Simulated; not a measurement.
# 1T-MnO₂ monolayer: density of states by spin

1T-MnO₂ monolayer, with a = 2.856 Å in the plane. Calculated with the LDA+U functional (a plane-wave cutoff of 420 eV and 18 × 18 × 1 k-points). An effective U acts on Mn d (3.9 eV). Moments: Mn 2.7 μB, on a single atom of the cell. Other orders can lie lower. The curves are smoothed (Gaussian, σ = 0.12 eV).

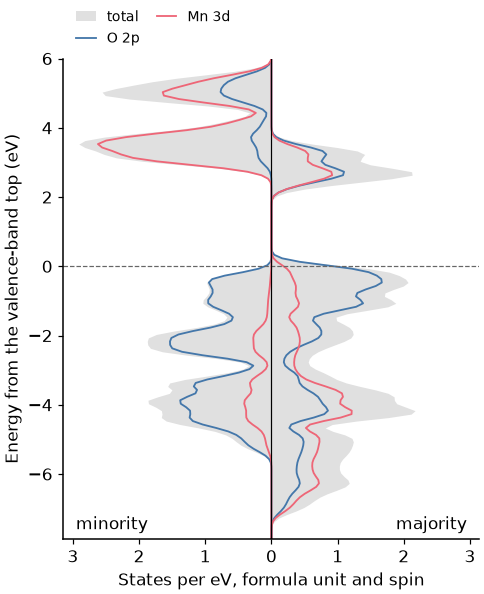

The net spin moment, the surplus of filled majority states, is 3.00 μB per formula unit. The gap is 2.3 eV wide, both spins counted. Averaged over filled and empty states, the Mn 3d states of the two spins are centred at −3.2 and 2.1 eV, an exchange splitting of 5.3 eV, to which U adds.

The run (SCF, states at listed k-points, fields at the nuclei and DOS, LDA+U, spin-polarised, MnO2, 3 atoms, k-mesh 18×18×1, cutoff 420 eV) took 11 s on 8 threads of Arm Neoverse N1, shared host.
